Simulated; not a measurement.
# FeNi3: structure and electronic properties, part 2 of 3

This session takes FeNi3 and sets out to relax cell and atoms, see whether it has a gap, which orbitals make up the states near it and how charge is shared and compare with the cell as listed.

DFT PBE, scalar-relativistic, plane waves, PAW. Earlier steps stand in the parts before.

## 4. Static run: bands, density of states and charges

Input file input.yaml:

```yaml
crystal:
  lattice:
    - [3.5436896736, 0.0, 0.0]
    - [0.0, 3.5436896736, 0.0]
    - [0.0, 0.0, 3.5436896736]
  atoms:
    - { symbol: Fe, position: [0.0, 0.0, 0.0], spin: 3.2 }
    - { symbol: Ni, position: [0.0, 0.5, 0.5], spin: 0.75 }
    - { symbol: Ni, position: [0.5, 0.0, 0.5], spin: 0.75 }
    - { symbol: Ni, position: [0.5, 0.5, 0.0], spin: 0.75 }
basis:
  ecutwfc: 420
kpoints:
  mp_grid: { grid: [12, 12, 12] }
  band_path:
    path:
      - [[0.0, 0.0, 0.0], [0.0, 0.5, 0.0], [0.5, 0.5, 0.0], [0.0, 0.0, 0.0], [0.5, 0.5, 0.5], [0.0, 0.5, 0.0]]
      - [[0.5, 0.5, 0.5], [0.5, 0.5, 0.0]]
    npoints: 14
hamiltonian:
  xc: pbe
scf:
  occupations: { method: gaussian, width: 0.1 }
  n_extra_bands: 10
output:
  forces: true
  stress: true
  eigenvalues: true
  populations: true
  dos: { projected: true, de: 0.02, nscf_kmesh: { grid: [18, 18, 18] } }
  bader: true
  write_density: true
  write_potential: true
  elf: true
  volumetric_format: npy
magnetization:
  spin_polarized: true
checkpoint:
  read: start.run
  write: ck
  compress: false
  write_wavefunctions: false
  write_every: 100000
```

Launch:

```sh
$ dft run input.yaml --threads 1 --pin off --max-ram 2560MiB --backend cpu --events-out ev --progress --plain --runs-dir out
```

Standard output:

```text
Warning: the band count 45 (scf.n_extra_bands) hosts the net moment |M| = 5.4500 μB (N_el = 70) but caps the reachable moment at 2·n_bands − N_el = 20.0000 μB, below the 46 bands that the automatic rule leaves for it — a moment growing past the seed, or the majority channel's smearing tail, pins there with fewer empty majority states than that count leaves; raise or omit scf.n_extra_bands unless the cap is intended
Warning: checkpoint.read: spin seed differs: saved 34006b38209a…, current 26531474617e…; the loaded state replaces the seed-built initial guess (but the starting_ns of a DFT+U solve that opens without the state's occupation matrices), so the run may converge into the producing seed's basin, or, where the symmetry group that follows from this deck's starting moments and starting_ns does not hold the saved magnetisation, lose that magnetisation at its first build. Where atoms have moved since the state was saved, this difference can also decide whether moments are moved with them. A self-consistent run of this deck without the state starts from its starting moments and, under a DFT+U term, its starting_ns
Warning: RAYON_NUM_THREADS=1 ignored (pool sized by the plan → 1); use --threads N
scf.n_extra_bands = 10 over 35 filled bands (N_el = 70.0): the run solves 45 bands
Engine: dft, x86_64-unknown-linux-gnu
Pseudopotentials: kind: paw
Pseudopotential: Fe, paw, valence charge 16, recommended cutoff 420 eV (normal), Fe.paw
Pseudopotential: Ni, paw, valence charge 18, recommended cutoff 420 eV (normal), Ni.paw
Functional definition: PBE
  parameter kappa = 0.804
  parameter beta = 0.06672455060314922
  exchange = pbe_x(kappa = kappa, mu = beta*pi^2/3)
  correlation = pbe_c(beta = beta)
Crystal: 4 atoms, lattice volume = 44.501 Å³
Basis set: ecut = 420 eV, 895 PW (Γ), exchange–correlation on 48×48×48 points (8 copies of the dense FFT grid, shifted against one another)
Bands: 45, of which v1, the nominal top of the filled ones, is band 35 counted from 1 (34 counted from 0)
Symmetry: 48 space group operations
Space group: Pm-3m (ITA 221), of the structure as read, at distance tolerance 3.5e-5 Å
Magnetic group: BNS 221.92 (UNI 1594), of the structure as read, at distance tolerance 3.5e-5 Å
k-points: 84 of 1728
Non-local potential: Fe, projectors of the file, l = 0: 3, l = 1: 2, l = 2: 3, l = 3: 1
Non-local potential: Ni, projectors of the file, l = 0: 3, l = 1: 2, l = 2: 3, l = 3: 1
PAW form: soft (Blöchl's): semilocal exchange-correlation on the pseudo side does not see the compensation charge
PAW one-centre angular grid: Fe, 590 points (default); XC on 64 Gauss nodes
PAW one-centre angular grid: Ni, 590 points (default); XC on 64 Gauss nodes
Initial density: read from a saved state, or passed on in memory by an earlier SCF of this step, an earlier step, the calling program or the single point that the run made first
Stability of the state it starts from, as read at its close in the collinear treatment: not read negative (Ritz values of 1 − χ₀K, real part plus size of imaginary part, from 0.89 to 1.3, by its mixing steps under the symmetry group of the SCF that read it); its run was given moments
Starting moments: Σ|m| = 5.45 μB on 4 of 4 sites; this step starts from the density that it was given
Initial wavefunctions: pseudopotential atomic-orbital guess
Functional: x = pbe(κ = 0.804, μ = 0.2195149727645171), c = pbe(β = 0.06672455060314922)
iter 1 solved again at ethr=7.54e-9 eV; its pass at ethr=3.10e-3 eV (dr2=5.28e-6 eV) is discarded
SCF iter   1: F=—  HF=-22000.016246 eV  |F-HF|=—  |Δ(HF+E_count)|=         —  Δρ=9.14e-7 (↑3.11e-7 ↓9.14e-7)  dr2=4.39e-10  dr2_m=6.27e-11  M=4.811 μB ∫|m|=5.302 μB  β_m=0.30  ethr=7.54e-9  ⟨swp⟩=3.9  Hψ=47287  notcnv=0
preconditioner: auto → Kerker (q_TF=auto, 2.942 Å⁻¹)  [metal: Δε(μ)=0.002 eV  Ē_g=8.666 eV  σ=0.100 eV  W_gap=0.01  n_scr=18 (ndim 8)  ℏωp=34.3 eV  f_vac=0.000  D(μ)=2.93/eV (n_scr^D=26)]
spin=Collinear: Kerker preconditioning applied to the charge; magnetization (m = ρ↑ − ρ↓) channel mixes plain (no charge-response kernel on spin).
SCF iter   2: F=-22000.016246 eV  HF=-22000.016246 eV  |F-HF|=1.66e-9  |Δ(HF+E_count)|=   1.83e-9  Δρ=1.68e-6 (↑4.69e-7 ↓1.68e-6)  dr2=1.71e-9  dr2_m=1.58e-10  M=4.811 μB ∫|m|=5.302 μB  ethr=1.00e-12  ⟨swp⟩=9.8  Hψ=44926  notcnv=0
SCF 1 converged in 2 iterations: F = -22000.016246 eV  dr2 = 1.71e-9
NSCF: frozen V_eff on 86 k-points
NSCF: frozen V_eff on 220 k-points
SCF converged after 2 iterations
Magnetization: 4.8109 μB (37.4054 up, 32.5946 down)
Absolute magnetization: 5.3045 μB (∫|ρ↑−ρ↓|, with the PAW one-centre terms)
Spin contamination: 0.1025 ħ² per cell (⟨S²⟩ above its minimum at these occupations)
Per-site moments (μB) at R_I (Å): [(2.91155134373034, 1.0336288869321126), (0.6838869670796978, 1.0336288869321126), (0.6838869670796981, 1.0336288869321126), (0.6838869670796985, 1.0336288869321126)]
Free energy (F): -22000.016246 eV
Harris-Foulkes:  -22000.016246 eV  (|F-HF|=1.66e-9)
Internal energy: -22000.001603 eV  (E = F + TS)
E sigma→0 (E₀):  -22000.008925 eV
Entropy (-TS):   -0.014643 eV (-3.661 meV/atom)
Fermi energy:    18.299278 eV
--- Per-component energies (eV) ---
  E_band       = -1080.695632
  E_kinetic    = 1194.208419
  E_local      = -12488.442729  (includes V_loc(G=0)·N_el)
  E_nonlocal   = 2126.094748
  E_hartree    = 5220.514172
  E_xc         = -371.928261
  E_vxc        = -479.355328  (∫ρ·V_xc dr)
  E_paw        = -6255.580773  (= ΣΔE_a)
  E_vpaw       = -1874.233260  (= ΣTr[D̂ρ^β])
  E_aug_tail   = 0.001702  (compensation charges beyond the density's cutoff)
  E_ewald      = -11424.868882
  E_smearing   = -0.014643  (= −TS)
  E_closure    = -0.000000  (closes the sum)
  Σ components = -22000.016246   (vs F -22000.016246, Δ=0.00e0)
--- Forces (eV/Å), atoms counted from 1 ---
  atom   1  Fe    -0.00000000     0.00000000    -0.00000000
  atom   2  Ni     0.00000000    -0.00000000     0.00000000
  atom   3  Ni    -0.00000000     0.00000000     0.00000000
  atom   4  Ni    -0.00000000     0.00000000     0.00000000
  max |Σ_I F_I| component: 5.26e-29 eV/Å
--- Stress (GPa, compression-positive) ---
        0.000701       0.000000      -0.000000
        0.000000       0.000701      -0.000000
        0.000000       0.000000       0.000701
  P = ⅓ Tr σ = 0.0007 GPa (0.007 kbar)
--- Band table (eV; the first three rows and the last of 168) ---
  k-point 0 ↑: bands = ["-85.4828", "-85.4525", "-85.4525", "-70.8812", "-45.9151", "-45.9151", "-45.9151", "-45.8473", "-45.8473", "-45.8473", "-45.7715", "-45.7715", "-45.7715", "-36.9087", "-36.9087", "-36.9087", "9.1047", "12.9511", "12.9511", "13.6129", "13.6972", "13.6972", "13.6972", "15.5713", "15.5713", "15.5713", "16.6100", "16.6100", "17.4456", "17.4456", "17.4759", "17.5794", "17.5794", "17.5794", "17.6503", "17.6503", "17.6503", "20.4430", "20.4430", "20.4430", "27.0748", "27.0748", "27.4733", "32.3499", "32.3499"]
  k-point 1 ↑: bands = ["-85.4823", "-85.4529", "-85.4525", "-70.8811", "-45.9138", "-45.9138", "-45.9130", "-45.8476", "-45.8476", "-45.8474", "-45.7738", "-45.7725", "-45.7725", "-36.9091", "-36.9088", "-36.9088", "9.1949", "12.9801", "12.9940", "13.6459", "13.7245", "13.7283", "13.7283", "15.5387", "15.5957", "15.5957", "16.5759", "16.6203", "17.3930", "17.3930", "17.4048", "17.4223", "17.4514", "17.5775", "17.5775", "17.5794", "17.6503", "19.9704", "20.7313", "20.7313", "27.0964", "27.2968", "27.8924", "32.0155", "32.0155"]
  k-point 2 ↑: bands = ["-85.4810", "-85.4543", "-85.4525", "-70.8811", "-45.9100", "-45.9100", "-45.9069", "-45.8487", "-45.8487", "-45.8476", "-45.7803", "-45.7751", "-45.7751", "-36.9101", "-36.9089", "-36.9089", "9.4626", "13.0475", "13.1161", "13.7440", "13.8048", "13.8219", "13.8219", "15.4439", "15.6667", "15.6667", "16.4761", "16.6497", "16.9246", "16.9246", "17.2860", "17.3247", "17.4121", "17.4402", "17.4402", "17.5794", "17.6505", "18.9169", "21.4325", "21.4325", "27.1640", "27.4018", "29.3575", "30.9425", "30.9425"]
  k-point 83 ↓: bands = ["-84.5708", "-84.5708", "-84.5708", "-67.5073", "-45.0794", "-45.0496", "-45.0496", "-45.0496", "-44.9286", "-44.9286", "-44.9286", "-44.9006", "-44.9006", "-33.6163", "-33.6163", "-33.6163", "13.7924", "13.7924", "13.7924", "13.9131", "16.4222", "16.4222", "16.4222", "16.5916", "16.5916", "16.5916", "16.8822", "16.8822", "17.6953", "17.7293", "17.7293", "17.7293", "18.3666", "18.3666", "18.3666", "19.1009", "19.1009", "19.1009", "19.4432", "19.4432", "24.5023", "24.5023", "24.5023", "24.9744", "39.3325"]
--- Löwdin populations: 4 sites ---
  site symbol       q [e]    m [muB]
     0     Fe     15.6983     2.9505
     1     Ni     17.7971     0.6770
     2     Ni     17.7971     0.6770
     3     Ni     17.7971     0.6770
  spilling = 0.013006 (of n_electrons = 70.000000)
--- Bader charges: 4 sites ---
  site symbol  charge [e]  shift [e]    m [muB]
     0     Fe      0.4144     0.0014     2.9414
     1     Ni     -0.1381     0.0005     0.6232
     2     Ni     -0.1381     0.0005     0.6232
     3     Ni     -0.1381     0.0005     0.6232
  estimated error of the sums over rays = 4.5e-4 e
```

It took 46 s on 1 thread of Intel Xeon Platinum 8559C (Emerald Rapids), shared host; peak memory 0.72 GiB.

start.run is the saved state of the run that this one goes on from.

Site by site:

| atom | moment in the atom's sphere (μB) | Löwdin electrons | Bader charge (e) | Bader volume (Å³) |
| --- | --- | --- | --- | --- |
| Fe1 | 2.91 | 15.70 | +0.41 | 10.6 |
| Ni2 | 0.68 | 17.80 | -0.14 | 11.3 |
| Ni3 | 0.68 | 17.80 | -0.14 | 11.3 |
| Ni4 | 0.68 | 17.80 | -0.14 | 11.3 |

The Löwdin counts miss 0.91 of the 70 electrons, which the atomic orbitals do not span, so they are no charges.

bands.tsv at the labelled points (eV, zero at the Fermi level; the bands nearest the Fermi level):

```tsv
point	band 31 dn	band 37 up	band 32 dn	band 33 dn	band 38 up	band 34 dn	band 35 dn	band 36 dn
Γ	0.29	-0.65	0.29	1.01	2.14	1.01	1.27	1.27
X	-0.87	-0.72	-0.41	-0.13	-0.65	-0.13	0.29	0.52
M	-1.21	0.70	-0.81	-0.67	0.70	0.17	0.17	0.41
Γ	0.29	-0.65	0.29	1.01	2.14	1.01	1.27	1.27
R	-0.57	-0.61	-0.57	0.07	-0.61	0.07	0.07	0.80
X	-0.87	-0.72	-0.41	-0.13	-0.65	-0.13	0.29	0.52
R	-0.57	-0.61	-0.57	0.07	-0.61	0.07	0.07	0.80
M	-1.21	0.70	-0.81	-0.67	0.70	0.17	0.17	0.41
```

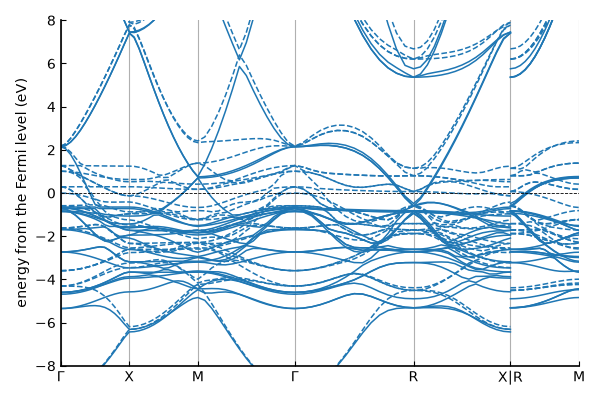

Bands along the path. Spin down is dashed. Deeper bands lie below the window drawn.

Counts of states by energy window (eV from the Fermi level), total and by projection:

```
from  to  total  Fe 3d  Ni 4s  Ni 3d
  -8  -7   0.40   0.00   0.28   0.01
  -7  -6   0.62   0.02   0.41   0.04
  -6  -5   1.49   0.30   0.62   0.37
  -5  -4   4.22   1.28   0.59   2.07
  -4  -3   6.25   1.66   0.25   4.05
  -3  -2   9.07   1.46   0.20   7.03
  -2  -1   9.91   1.34   0.17   8.10
  -1   0   5.81   0.65   0.14   4.84
   0   1   4.94   2.27   0.25   2.19
   1   2   1.59   0.48   0.31   0.48
   2   3   1.13   0.20   0.24   0.20
   3   4   0.97   0.10   0.20   0.13
   4   5   0.73   0.05   0.12   0.07
   5   6   0.65   0.03   0.17   0.05
```

Below -8 eV lie 32 or so more states.

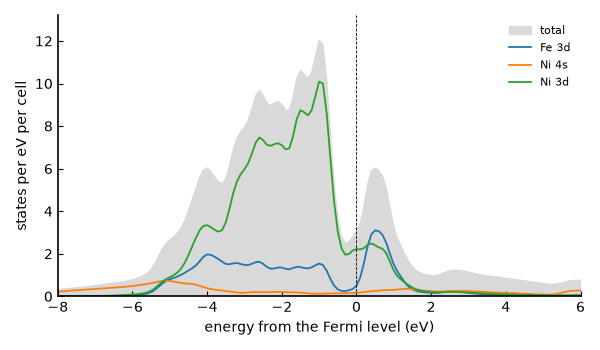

Total and projected density of states, smoothed over about 0.40 eV.

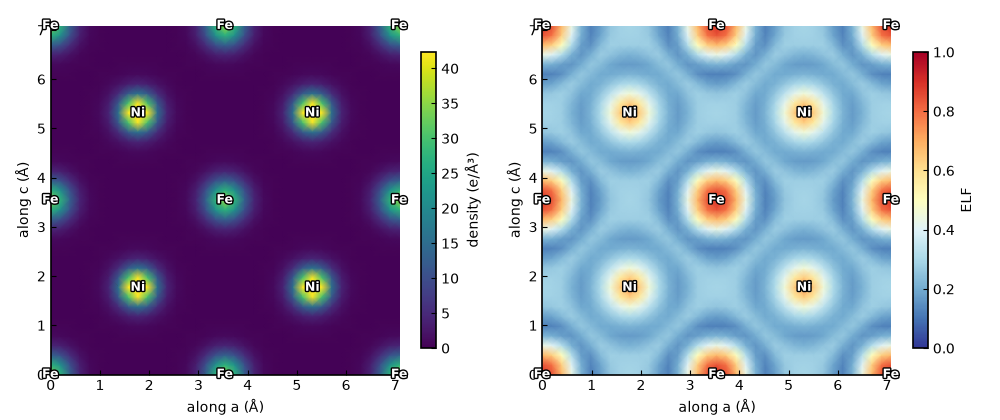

Density (left) and ELF (right) in a lattice plane of the grid's cell (edges 3.54 and 3.54 Å, at 0.000 of the third edge), which holds Fe and Ni. Only atoms in the plane are labelled; the density scale stops at 42.34 e/Å³. Both are smooth fields of the valence electrons: close to the nuclei they are not physical.

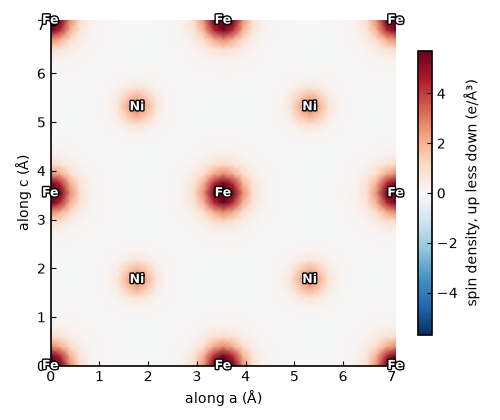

Spin density in a lattice plane of the grid's cell (edges 3.54 and 3.54 Å, at 0.000 of the third edge), which holds Fe and Ni.

## 5. The cell as listed, for comparison

Input file input.yaml:

```yaml
crystal:
  lattice:
    - [3.545, 0.0, 0.0]
    - [0.0, 3.545, 0.0]
    - [0.0, 0.0, 3.545]
  atoms:
    - { symbol: Fe, position: [0.0, 0.0, 0.0], spin: 3.2 }
    - { symbol: Ni, position: [0.0, 0.5, 0.5], spin: 0.75 }
    - { symbol: Ni, position: [0.5, 0.0, 0.5], spin: 0.75 }
    - { symbol: Ni, position: [0.5, 0.5, 0.0], spin: 0.75 }
basis:
  ecutwfc: 420
kpoints:
  mp_grid: { grid: [12, 12, 12] }
hamiltonian:
  xc: pbe
scf:
  occupations: { method: gaussian, width: 0.1 }
output:
  forces: true
  stress: true
  eigenvalues: true
  populations: true
magnetization:
  spin_polarized: true
```

Launch:

```sh
$ dft run input.yaml --threads 1 --pin off --max-ram 2560MiB --backend cpu --events-out ev --progress --plain --runs-dir out
```

Standard output:

```text
[... 43 lines left out ...]
SCF 1 converged in 14 iterations: F = -22000.016213 eV  dr2 = 5.88e-8
SCF converged after 14 iterations
Magnetization: 4.8120 μB (37.4060 up, 32.5940 down)
Absolute magnetization: 5.3064 μB (∫|ρ↑−ρ↓|, with the PAW one-centre terms)
Spin contamination: 0.1027 ħ² per cell (⟨S²⟩ above its minimum at these occupations)
Per-site moments (μB) at R_I (Å): [(2.9128935839446277, 1.0340110849638533), (0.6839123395085113, 1.0340110849638533), (0.6839123395085107, 1.0340110849638533), (0.6839123395085109, 1.0340110849638533)]
Free energy (F): -22000.016213 eV
Harris-Foulkes:  -22000.016213 eV  (|F-HF|=5.26e-8)
Internal energy: -22000.001534 eV  (E = F + TS)
E sigma→0 (E₀):  -22000.008873 eV
Entropy (-TS):   -0.014679 eV (-3.670 meV/atom)
Fermi energy:    18.274392 eV
--- Per-component energies (eV) ---
  E_band       = -1082.287134
  E_kinetic    = 1194.108840
  E_local      = -12495.254221  (includes V_loc(G=0)·N_el)
  E_nonlocal   = 2126.138838
  E_hartree    = 5223.149561
  E_xc         = -371.881956
  E_vxc        = -479.292312  (∫ρ·V_xc dr)
  E_paw        = -6255.618368  (= ΣΔE_a)
  E_vpaw       = -1874.306669  (= ΣTr[D̂ρ^β])
  E_aug_tail   = 0.001719  (compensation charges beyond the density's cutoff)
  E_ewald      = -11420.645946
  E_smearing   = -0.014679  (= −TS)
  E_closure    = 0.000000  (closes the sum)
  Σ components = -22000.016213   (vs F -22000.016213, Δ=0.00e0)
--- Forces (eV/Å), atoms counted from 1 ---
  atom   1  Fe    -0.00000000     0.00000000     0.00000000
  atom   2  Ni     0.00000000     0.00000000     0.00000000
  atom   3  Ni     0.00000000    -0.00000000     0.00000000
  atom   4  Ni     0.00000000     0.00000000     0.00000000
  max |Σ_I F_I| component: 1.06e-28 eV/Å
--- Stress (GPa, compression-positive) ---
       -0.217589       0.000000       0.000000
        0.000000      -0.217589       0.000000
        0.000000       0.000000      -0.217589
  P = ⅓ Tr σ = -0.2176 GPa (-2.176 kbar)
--- Band table (eV; the first three rows and the last of 168) ---
  k-point 0 ↑: bands = ["-85.5056", "-85.4755", "-85.4755", "-70.9070", "-45.9377", "-45.9377", "-45.9377", "-45.8702", "-45.8702", "-45.8702", "-45.7947", "-45.7947", "-45.7947", "-36.9345", "-36.9345", "-36.9345", "9.0871", "12.9321", "12.9321", "13.5946", "13.6774", "13.6774", "13.6774", "15.5488", "15.5488", "15.5488", "16.5853", "16.5853", "17.4203", "17.4203", "17.4510", "17.5529", "17.5529", "17.5529", "17.6250", "17.6250", "17.6250", "20.4170", "20.4170", "20.4170", "27.0398", "27.0398", "27.4381", "32.3153", "32.3153", "32.3153"]
  k-point 1 ↑: bands = ["-85.5051", "-85.4759", "-85.4755", "-70.9070", "-45.9364", "-45.9364", "-45.9356", "-45.8705", "-45.8705", "-45.8703", "-45.7969", "-45.7956", "-45.7956", "-36.9348", "-36.9345", "-36.9345", "9.1773", "12.9610", "12.9749", "13.6276", "13.7047", "13.7085", "13.7085", "15.5162", "15.5731", "15.5731", "16.5512", "16.5955", "17.3674", "17.3674", "17.3796", "17.3972", "17.4266", "17.5520", "17.5520", "17.5529", "17.6251", "19.9445", "20.7048", "20.7048", "27.0614", "27.2618", "27.8573", "31.9807", "31.9807", "32.0050"]
  k-point 2 ↑: bands = ["-85.5038", "-85.4772", "-85.4755", "-70.9070", "-45.9326", "-45.9326", "-45.9296", "-45.8716", "-45.8716", "-45.8705", "-45.8034", "-45.7983", "-45.7983", "-36.9358", "-36.9346", "-36.9346", "9.4447", "13.0284", "13.0968", "13.7255", "13.7848", "13.8019", "13.8019", "15.4216", "15.6439", "15.6439", "16.4515", "16.6248", "16.9002", "16.9002", "17.2610", "17.3001", "17.3872", "17.4148", "17.4148", "17.5529", "17.6253", "18.8914", "21.4051", "21.4051", "27.1291", "27.3670", "29.3222", "30.9079", "30.9079", "31.2639"]
  k-point 83 ↓: bands = ["-84.5937", "-84.5937", "-84.5937", "-67.5318", "-45.1018", "-45.0722", "-45.0722", "-45.0722", "-44.9517", "-44.9517", "-44.9517", "-44.9237", "-44.9237", "-33.6407", "-33.6407", "-33.6407", "13.7735", "13.7735", "13.7735", "13.8939", "16.4005", "16.4005", "16.4005", "16.5695", "16.5695", "16.5695", "16.8597", "16.8597", "17.6725", "17.7055", "17.7055", "17.7055", "18.3417", "18.3417", "18.3417", "19.0750", "19.0750", "19.0750", "19.4173", "19.4173", "24.4691", "24.4691", "24.4691", "24.9403", "39.2989", "39.2989"]
--- Löwdin populations: 4 sites ---
  site symbol       q [e]    m [muB]
     0     Fe     15.6979     2.9517
     1     Ni     17.7972     0.6770
     2     Ni     17.7972     0.6770
     3     Ni     17.7972     0.6770
  spilling = 0.013009 (of n_electrons = 70.000000)
```

It took 21 s on 1 thread of Intel Xeon Platinum 8559C (Emerald Rapids), shared host; peak memory 0.7 GiB.

Site by site:

| atom | moment in the atom's sphere (μB) | Löwdin electrons |
| --- | --- | --- |
| Fe1 | 2.91 | 15.70 |
| Ni2 | 0.68 | 17.80 |
| Ni3 | 0.68 | 17.80 |
| Ni4 | 0.68 | 17.80 |

The Löwdin counts miss 0.91 of the 70 electrons, which the atomic orbitals do not span, so they are no charges.

(Part 2 of 3 ends here.)
